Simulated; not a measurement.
# Geometry relaxation of CH4AlNS (part 1 of 2)

System: CH4AlNS.
Method: RKS PBE-D4/def2-SVP.

Figures and captions count atoms from 1; the log counts them from 0 in places.

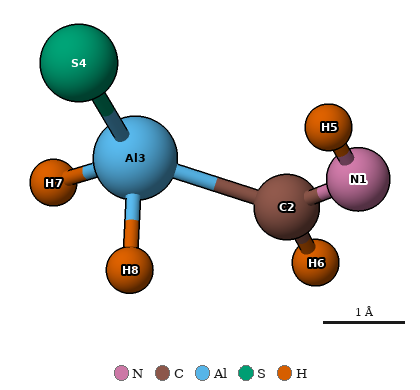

The structure as given in the input (ball-and-stick view, seen at a tilt; atoms are numbered from 1 in the order of the input). Sticks mark near contacts. Bond lengths as drawn: Al–C 1.98 Å, Al–H 1.52 to 1.58 Å, Al–S 2.18 Å, C–H 1.10 Å, C–N 1.27 Å and H–N 1.02 Å.

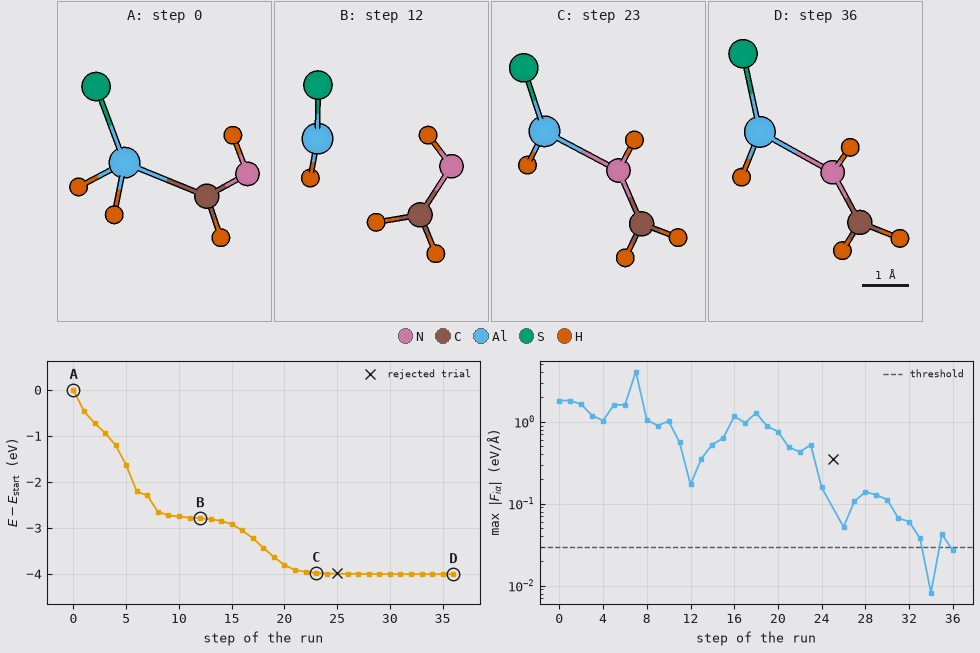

Frames of the relaxation (ball-and-stick view, seen at a tilt) above the curves, on which the letters mark them (the first geometry is step 0 here and step 1 in the log).

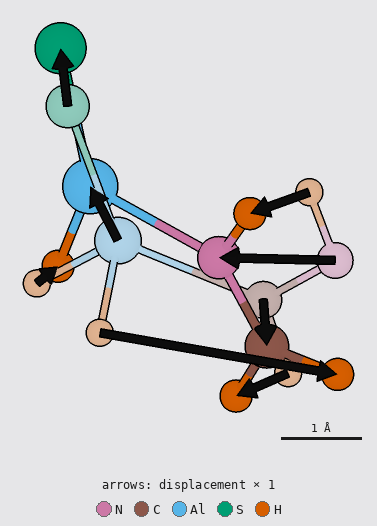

Start (faint) and end (solid) with the displacements as black arrows, at true length (ball-and-stick view, seen at a tilt). The two geometries are laid on each other by the best rigid fit. The energy falls by 4.006 eV in 36 geometry steps. The largest force component goes from 1.8 to 0.027 eV/Å. The line search rejected the trial step at point 25 (counted from 0) and went back. The atom that moves furthest after the best rigid fit is H8 (3.02 Å). By element the largest moves are H 3.02 Å, N 1.47 Å, Al 0.76 Å, S 0.74 Å, C 0.63 Å. Among the contacts that change: Al3–H8 1.520 → 4.030 Å, C2–H8 2.188 → 1.106 Å, C2–Al3 1.985 → 3.022 Å, N1–Al3 2.925 → 1.998 Å. New bonds form: C2–H8 (2.19 → 1.11 Å), N1–Al3 (2.92 → 2.00 Å). Bonds break: Al3–H8 (1.52 → 4.03 Å), C2–Al3 (1.98 → 3.02 Å). Among the angles that change: S4–Al3–H7 117.8° → 149.3°, N1–C2–H6 114.0° → 118.8°, C2–N1–H5 111.8° → 116.4°. (Atoms are counted from 1 in the order of the input.)

The input that produced these results follows, with the program's output.

**Input**
```yaml
crystal:
  periodic: [false, false, false]
  atoms:
    - {symbol: N, position_ang: [-1.074368, 1.469387, 0.026595]}
    - {symbol: C, position_ang: [0.083983, 1.133562, 0.435586]}
    - {symbol: Al, position_ang: [0.974313, -0.614848, 0.134602]}
    - {symbol: S, position_ang: [-0.203290, -2.208711, -0.775048]}
    - {symbol: H, position_ang: [-1.528546, 0.711616, -0.491493]}
    - {symbol: H, position_ang: [0.607524, 1.923568, 0.993398]}
    - {symbol: H, position_ang: [2.479580, -0.925826, 0.495320]}
    - {symbol: H, position_ang: [0.480856, -0.694867, 1.570045]}
basis:
  gaussian: {orbitals: def2-SVP}
hamiltonian: {xc: pbe, dispersion: d4}
relax: {f_tol: 0.03, max_steps: 250}
```

Launched with:
```bash
dft run in.yaml --threads 2 --pin off --events-out ev --progress --plain --max-ram 4352MiB
```

**Log**
```
Functional definition: PBE
  name "PBE"
  cite "Perdew, Burke & Ernzerhof, Phys. Rev. Lett. 77, 3865 (1996) doi:10.1103/PhysRevLett.77.3865"
  parent pbe
  parameter kappa = 0.804
  parameter beta = 0.06672455060314922
  exchange = pbe_x(kappa = kappa, mu = beta*pi^2/3)
  correlation = pbe_c(beta = beta)
960 factors; their error is unknown
mean field evaluation 1: about -19990.3526 eV, gradient 5.6e1 eV
mean field evaluation 2: about -19858.9394 eV, gradient 1.7e2 eV
mean field evaluation 4: about -19988.8972 eV, gradient 5.1e1 eV
mean field evaluation 8: about -20002.0022 eV, gradient 2.5e-1 eV
mean field evaluation 16: about -19999.9049 eV, gradient 1.7e1 eV
mean field evaluation 32: about -20001.7740 eV, gradient 7.8e0 eV
mean field -20002.00244866 eV, -735.0600321439 hartree, gradient 2.3e-5 eV, S^2 0.000000; 4 other end points of the search recorded, 0 dependent functions left out
the calculation of the forces begins
reference -20002.00248491 eV, -735.0600334761 hartree; 23, 23 occupied and 61, 61 virtual orbitals, 960 factors
relax step   1: F+E_penalty+E_count = -20002.17054027 eV  Δ(F+E_penalty+E_count) = +0.000e0 eV  max|allowed force component| = 1.815e0 eV/Å  Δτ_max = 0.0000 Å  (153 SCF iters, accepted)
these checks for a lower state are left out or cut short: starts, cluster_reference, orbital_swaps, neighbouring_geometries, increment
960 factors; their error is unknown
mean field -20002.46465796 eV, -735.0770180224 hartree, gradient 3.5e-5 eV, S^2 0.000000; 0 other end points of the search recorded, 0 dependent functions left out
[... from here on the field's lines of each further geometry are left out, up to the last ...]
relax step   2: F+E_penalty+E_count = -20002.63364461 eV  Δ(F+E_penalty+E_count) = -4.631e-1 eV  max|allowed force component| = 1.815e0 eV/Å  Δτ_max = 0.1949 Å  (41 SCF iters, accepted)
relax step   3: F+E_penalty+E_count = -20002.89205924 eV  Δ(F+E_penalty+E_count) = -2.584e-1 eV  max|allowed force component| = 1.632e0 eV/Å  Δτ_max = 0.1927 Å  (34 SCF iters, accepted)
relax step   4: F+E_penalty+E_count = -20003.10516301 eV  Δ(F+E_penalty+E_count) = -2.131e-1 eV  max|allowed force component| = 1.190e0 eV/Å  Δτ_max = 0.1905 Å  (39 SCF iters, accepted)
relax step   5: F+E_penalty+E_count = -20003.37349253 eV  Δ(F+E_penalty+E_count) = -2.683e-1 eV  max|allowed force component| = 1.033e0 eV/Å  Δτ_max = 0.1959 Å  (33 SCF iters, accepted)
relax step   6: F+E_penalty+E_count = -20003.80560143 eV  Δ(F+E_penalty+E_count) = -4.321e-1 eV  max|allowed force component| = 1.612e0 eV/Å  Δτ_max = 0.1985 Å  (37 SCF iters, accepted)
relax step   7: F+E_penalty+E_count = -20004.37575382 eV  Δ(F+E_penalty+E_count) = -5.702e-1 eV  max|allowed force component| = 1.601e0 eV/Å  Δτ_max = 0.1925 Å  (34 SCF iters, accepted)
relax step   8: F+E_penalty+E_count = -20004.46420443 eV  Δ(F+E_penalty+E_count) = -8.845e-2 eV  max|allowed force component| = 4.100e0 eV/Å  Δτ_max = 0.1948 Å  (35 SCF iters, accepted)
relax step   9: F+E_penalty+E_count = -20004.81607114 eV  Δ(F+E_penalty+E_count) = -3.519e-1 eV  max|allowed force component| = 1.055e0 eV/Å  Δτ_max = 0.1950 Å  (29 SCF iters, accepted)
relax step  10: F+E_penalty+E_count = -20004.89824267 eV  Δ(F+E_penalty+E_count) = -8.217e-2 eV  max|allowed force component| = 8.974e-1 eV/Å  Δτ_max = 0.1996 Å  (28 SCF iters, accepted)
relax step  11: F+E_penalty+E_count = -20004.92105539 eV  Δ(F+E_penalty+E_count) = -2.281e-2 eV  max|allowed force component| = 1.021e0 eV/Å  Δτ_max = 0.1160 Å  (30 SCF iters, accepted)
relax step  12: F+E_penalty+E_count = -20004.94763724 eV  Δ(F+E_penalty+E_count) = -2.658e-2 eV  max|allowed force component| = 5.599e-1 eV/Å  Δτ_max = 0.0836 Å  (30 SCF iters, accepted)
relax step  13: F+E_penalty+E_count = -20004.96031001 eV  Δ(F+E_penalty+E_count) = -1.267e-2 eV  max|allowed force component| = 1.718e-1 eV/Å  Δτ_max = 0.0884 Å  (30 SCF iters, accepted)
relax step  14: F+E_penalty+E_count = -20004.97986795 eV  Δ(F+E_penalty+E_count) = -1.956e-2 eV  max|allowed force component| = 3.557e-1 eV/Å  Δτ_max = 0.1967 Å  (35 SCF iters, accepted)
relax step  15: F+E_penalty+E_count = -20005.01733566 eV  Δ(F+E_penalty+E_count) = -3.747e-2 eV  max|allowed force component| = 5.277e-1 eV/Å  Δτ_max = 0.1943 Å  (35 SCF iters, accepted)
relax step  16: F+E_penalty+E_count = -20005.08820704 eV  Δ(F+E_penalty+E_count) = -7.087e-2 eV  max|allowed force component| = 6.328e-1 eV/Å  Δτ_max = 0.1955 Å  (36 SCF iters, accepted)
relax step  17: F+E_penalty+E_count = -20005.22364228 eV  Δ(F+E_penalty+E_count) = -1.354e-1 eV  max|allowed force component| = 1.168e0 eV/Å  Δτ_max = 0.1999 Å  (36 SCF iters, accepted)
relax step  18: F+E_penalty+E_count = -20005.39275727 eV  Δ(F+E_penalty+E_count) = -1.691e-1 eV  max|allowed force component| = 9.699e-1 eV/Å  Δτ_max = 0.1969 Å  (36 SCF iters, accepted)
relax step  19: F+E_penalty+E_count = -20005.59986257 eV  Δ(F+E_penalty+E_count) = -2.071e-1 eV  max|allowed force component| = 1.281e0 eV/Å  Δτ_max = 0.1967 Å  (38 SCF iters, accepted)
relax step  20: F+E_penalty+E_count = -20005.80234760 eV  Δ(F+E_penalty+E_count) = -2.025e-1 eV  max|allowed force component| = 8.827e-1 eV/Å  Δτ_max = 0.1949 Å  (30 SCF iters, accepted)
relax step  21: F+E_penalty+E_count = -20005.97644867 eV  Δ(F+E_penalty+E_count) = -1.741e-1 eV  max|allowed force component| = 7.595e-1 eV/Å  Δτ_max = 0.1985 Å  (35 SCF iters, accepted)
relax step  22: F+E_penalty+E_count = -20006.08231419 eV  Δ(F+E_penalty+E_count) = -1.059e-1 eV  max|allowed force component| = 4.886e-1 eV/Å  Δτ_max = 0.2000 Å  (35 SCF iters, accepted)
relax step  23: F+E_penalty+E_count = -20006.12520041 eV  Δ(F+E_penalty+E_count) = -4.289e-2 eV  max|allowed force component| = 4.288e-1 eV/Å  Δτ_max = 0.1605 Å  (36 SCF iters, accepted)
relax step  24: F+E_penalty+E_count = -20006.14921143 eV  Δ(F+E_penalty+E_count) = -2.401e-2 eV  max|allowed force component| = 5.227e-1 eV/Å  Δτ_max = 0.1262 Å  (35 SCF iters, accepted)
relax step  25: F+E_penalty+E_count = -20006.16145779 eV  Δ(F+E_penalty+E_count) = -1.225e-2 eV  max|allowed force component| = 1.578e-1 eV/Å  Δτ_max = 0.0669 Å  (30 SCF iters, accepted)
relax step  26: F+E_penalty+E_count = -20006.15462316 eV  Δ(F+E_penalty+E_count) = +6.835e-3 eV  max|allowed force component| = 3.464e-1 eV/Å  Δτ_max = 0.1379 Å  (31 SCF iters, rejected (line search))
relax step  27: F+E_penalty+E_count = -20006.16819916 eV  Δ(F+E_penalty+E_count) = -6.741e-3 eV  max|allowed force component| = 5.202e-2 eV/Å  Δτ_max = 0.0672 Å  (30 SCF iters, accepted)
relax step  28: F+E_penalty+E_count = -20006.17061666 eV  Δ(F+E_penalty+E_count) = -2.418e-3 eV  max|allowed force component| = 1.071e-1 eV/Å  Δτ_max = 0.0584 Å  (31 SCF iters, accepted)
relax step  29: F+E_penalty+E_count = -20006.17253118 eV  Δ(F+E_penalty+E_count) = -1.915e-3 eV  max|allowed force component| = 1.393e-1 eV/Å  Δτ_max = 0.0663 Å  (32 SCF iters, accepted)
relax step  30: F+E_penalty+E_count = -20006.17395036 eV  Δ(F+E_penalty+E_count) = -1.419e-3 eV  max|allowed force component| = 1.282e-1 eV/Å  Δτ_max = 0.0634 Å  (31 SCF iters, accepted)
relax step  31: F+E_penalty+E_count = -20006.17469373 eV  Δ(F+E_penalty+E_count) = -7.434e-4 eV  max|allowed force component| = 1.120e-1 eV/Å  Δτ_max = 0.0320 Å  (31 SCF iters, accepted)
relax step  32: F+E_penalty+E_count = -20006.17514308 eV  Δ(F+E_penalty+E_count) = -4.493e-4 eV  max|allowed force component| = 6.695e-2 eV/Å  Δτ_max = 0.0467 Å  (30 SCF iters, accepted)
relax step  33: F+E_penalty+E_count = -20006.17560344 eV  Δ(F+E_penalty+E_count) = -4.604e-4 eV  max|allowed force component| = 6.036e-2 eV/Å  Δτ_max = 0.0255 Å  (30 SCF iters, accepted)
relax step  34: F+E_penalty+E_count = -20006.17601761 eV  Δ(F+E_penalty+E_count) = -4.142e-4 eV  max|allowed force component| = 3.776e-2 eV/Å  Δτ_max = 0.0205 Å  (31 SCF iters, accepted)
relax step  35: F+E_penalty+E_count = -20006.17615799 eV  Δ(F+E_penalty+E_count) = -1.404e-4 eV  max|allowed force component| = 8.211e-3 eV/Å  Δτ_max = 0.0164 Å  (30 SCF iters, accepted)
relax step  36: F+E_penalty+E_count = -20006.17628299 eV  Δ(F+E_penalty+E_count) = -1.250e-4 eV  max|allowed force component| = 4.253e-2 eV/Å  Δτ_max = 0.0421 Å  (32 SCF iters, accepted)
the calculation of the forces begins
reference -20006.01869463 eV, -735.2076264613 hartree; 23, 23 occupied and 61, 61 virtual orbitals, 960 factors
relax step  37: F+E_penalty+E_count = -20006.17633314 eV  Δ(F+E_penalty+E_count) = -5.015e-5 eV  max|allowed force component| = 2.690e-2 eV/Å  Δτ_max = 0.0131 Å  (30 SCF iters, accepted)
960 factors; their error is unknown
mean field evaluation 320: about -20006.0187 eV, gradient 2.1e-3 eV
mean field -20006.01865824 eV, -735.2076251240 hartree, gradient 1.7e-5 eV, S^2 0.000000; 3 other end points of the search recorded, 0 dependent functions left out
the calculation of the forces begins
reference -20006.01869463 eV, -735.2076264613 hartree; 23, 23 occupied and 61, 61 virtual orbitals, 960 factors
Total energy: -20006.17636953 eV, -735.2134209068 hartree
Atom 0 at    -0.262247     0.200599     0.359763 Å, force     0.004554     0.016390     0.013738 eV/Å
Atom 1 at    -0.107112     1.244466     1.100970 Å, force    -0.004234    -0.026899    -0.015825 eV/Å
Atom 2 at     1.040041    -1.039344    -0.511599 Å, force    -0.007853    -0.000139     0.001672 eV/Å
Atom 3 at    -0.018600    -2.527740    -1.467814 Å, force     0.005230     0.006683     0.003278 eV/Å
Atom 4 at    -1.237888    -0.090206     0.173864 Å, force     0.014298     0.006119     0.002393 eV/Å
Atom 5 at     0.918955     1.587959     1.328224 Å, force    -0.003711    -0.003478    -0.005010 eV/Å
Atom 6 at     2.448355    -0.389743    -0.113681 Å, force    -0.005281    -0.001830    -0.001622 eV/Å
Atom 7 at    -0.961453     1.807890     1.519278 Å, force    -0.003003     0.003153     0.001376 eV/Å
Dipole moment:    -0.301533     1.322957     0.901129 e Å
```

**Trajectory as extended XYZ (Å, eV, eV/Å), 37 frames, from step=1 to step=37**
```
8
Properties=species:S:1:pos:R:3:forces:R:3 step=1 energy=-20002.17054
N    -1.0744    1.4694    0.0266    1.1695  -0.4061  -0.1304
C     0.0840    1.1336    0.4356   -1.4887   1.7041   0.1232
Al    0.9743   -0.6148    0.1346    1.1878  -1.6803  -1.8148
S    -0.2033   -2.2087   -0.7750   -0.0542   0.4797   0.1378
H    -1.5285    0.7116   -0.4915   -0.8593  -0.4793  -0.1584
H     0.6075    1.9236    0.9934    0.6511   0.1559   0.4406
H     2.4796   -0.9258    0.4953    0.5660   0.2858  -0.2224
H     0.4809   -0.6949    1.5700   -1.1722  -0.0598   1.6244
8
Properties=species:S:1:pos:R:3:forces:R:3 step=2 energy=-20002.63365
N    -1.0031    1.4840   -0.0954    0.4714  -1.8155   0.5101
C     0.0891    1.1265    0.4666   -1.2578   1.5761  -0.2182
Al    1.0209   -0.6653    0.1592    0.9592  -1.2896  -0.5133
S    -0.2500   -2.1485   -0.7771   -0.0026   0.3446   0.2198
H    -1.5773    0.6356   -0.4008    0.3133   0.7619  -0.0497
H     0.6489    1.9244    1.0048    0.3726  -0.0605   0.0497
H     2.5992   -0.8331    0.4267   -0.0693   0.3205  -0.2262
H     0.2924   -0.7298    1.6050   -0.7868   0.1624   0.2277
8
Properties=species:S:1:pos:R:3:forces:R:3 step=3 energy=-20002.89206
N    -1.0030    1.4479   -0.0543    0.9825  -1.6324   0.3017
C     0.1137    1.1224    0.4806   -1.4340   1.2622  -0.0819
Al    1.0629   -0.7185    0.1735    0.5643  -0.8047  -0.1620
S    -0.2826   -2.1267   -0.7515    0.0487   0.3076   0.2928
H    -1.5392    0.5911   -0.3973    0.2281   0.6592   0.1575
H     0.6932    1.9240    1.0033    0.1764  -0.1927  -0.0021
H     2.6669   -0.7543    0.3719   -0.2802   0.1773  -0.1095
H     0.1082   -0.6919    1.5628   -0.2859   0.2235  -0.3964
8
Properties=species:S:1:pos:R:3:forces:R:3 step=4 energy=-20003.10516
N    -0.9778    1.4045   -0.0530    1.0190  -0.8808   0.4741
C     0.1133    1.1023    0.5370   -1.1900   0.6980  -0.1267
Al    1.1136   -0.7648    0.1691    0.0388  -0.5455  -0.1554
S    -0.3112   -2.1026   -0.7057    0.1314   0.3179   0.3819
H    -1.5183    0.5573   -0.3655    0.1084   0.1671   0.0244
H     0.7212    1.9156    1.0103    0.0468  -0.2547   0.0645
H     2.7117   -0.6973    0.3416   -0.2426   0.1084   0.0047
H    -0.0323   -0.6212    1.4553    0.0882   0.3896  -0.6675
8
Properties=species:S:1:pos:R:3:forces:R:3 step=5 energy=-20003.37349
N    -0.9605    1.3585   -0.0388    0.8313   0.0847   0.2537
C     0.1043    1.0688    0.5917   -1.0334  -0.0920   0.2125
Al    1.1515   -0.8050    0.1378   -0.0996  -0.5451  -0.2801
S    -0.3443   -2.0813   -0.6435    0.1331   0.2562   0.3408
H    -1.4936    0.5289   -0.3609   -0.0660  -0.3545  -0.0237
H     0.7252    1.8801    1.0468    0.0215  -0.2792   0.1438
H     2.7285   -0.6627    0.3371   -0.1087   0.1104   0.0546
H    -0.0909   -0.4935    1.3188    0.3218   0.8195  -0.7015
8
Properties=species:S:1:pos:R:3:forces:R:3 step=6 energy=-20003.80560
N    -0.9387    1.3255   -0.0440    0.4267   0.7093  -0.0482
C     0.0786    1.0261    0.6539   -1.0418  -0.9711   0.6247
Al    1.1803   -0.8549    0.0990    0.1015  -0.6895  -0.3955
S    -0.3724   -2.0633   -0.5817    0.0563   0.0603   0.1607
H    -1.4814    0.5026   -0.3598   -0.0047  -0.4861   0.0016
H     0.7248    1.8270    1.0954   -0.0322  -0.3880   0.1268
H     2.7413   -0.6272    0.3338   -0.1279   0.1534   0.0816
H    -0.1125   -0.3419    1.1925    0.6221   1.6117  -0.5517
8
Properties=species:S:1:pos:R:3:forces:R:3 step=7 energy=-20004.37575
N    -0.9178    1.3340   -0.0470    0.3068   0.9011  -0.3882
C     0.0519    1.0080    0.7119   -1.2237  -1.2368   0.6087
Al    1.2026   -0.9625    0.0067    0.3578  -0.5538  -0.2232
S    -0.4241   -2.1316   -0.4613    0.0799  -0.0479  -0.0842
H    -1.4232    0.5077   -0.4276    0.0930  -0.3044   0.1965
H     0.6884    1.7725    1.2260   -0.0746  -0.4005  -0.0815
H     2.7282   -0.5425    0.3055   -0.3106   0.0415  -0.0493
H    -0.0858   -0.1919    1.0748    0.7714   1.6008   0.0213
8
Properties=species:S:1:pos:R:3:forces:R:3 step=8 energy=-20004.46420
N    -0.8882    1.3435   -0.0844    0.3445   0.2854   0.2544
C    -0.0225    0.9820    0.8012   -0.8778   4.1001  -2.0736
Al    1.2233   -1.0602   -0.0323    0.5923  -0.4011  -0.2661
S    -0.4289   -2.1721   -0.4565   -0.0014  -0.1613  -0.1330
H    -1.4099    0.5039   -0.4364    0.2326   0.0309   0.2006
H     0.6759    1.7063    1.2551   -0.0132   0.0497   0.1822
H     2.7055   -0.5045    0.2899   -0.3720  -0.0372  -0.0747
H    -0.0351   -0.0051    1.0524    0.0950  -3.8665   1.9102
8
Properties=species:S:1:pos:R:3:forces:R:3 step=9 energy=-20004.81607
N    -0.8549    1.3815   -0.0972    0.2858   0.1785   0.0568
C    -0.0071    1.0725    0.8130   -1.0546  -0.1418  -0.6742
Al    1.1979   -1.1680   -0.0551    0.2103  -0.2935  -0.1955
S    -0.4011   -2.3459   -0.5403    0.1663   0.1900   0.0339
H    -1.3482    0.5172   -0.4266    0.1363   0.1434   0.1065
H     0.6399    1.8266    1.3013    0.0645  -0.1107   0.0647
H     2.6185   -0.4815    0.2442   -0.2026  -0.0927  -0.0562
H    -0.0250   -0.0085    1.1496    0.3939   0.1268   0.6640
8
Properties=species:S:1:pos:R:3:forces:R:3 step=10 energy=-20004.89824
N    -0.8313    1.3428   -0.1332    0.5949  -0.0391   0.3753
C    -0.0367    1.1282    0.8568   -0.8974  -0.3689  -0.6232
Al    1.2003   -1.2623   -0.1205    0.7158   0.4530   0.1626
S    -0.4142   -2.3342   -0.6279   -0.5710  -0.3242  -0.1628
H    -1.2622    0.4338   -0.4285    0.0258   0.1806   0.1194
H     0.5668    1.9366    1.3219   -0.0580  -0.0727  -0.0332
H     2.5886   -0.5418    0.2010   -0.1065  -0.0997  -0.0385
H     0.0090    0.0907    1.3194    0.2965   0.2709   0.2003
```

The run behind this (8 atoms in its input) needed 63 s on 2 threads of Arm Neoverse V2. The host was shared with other jobs. The program was a development build.
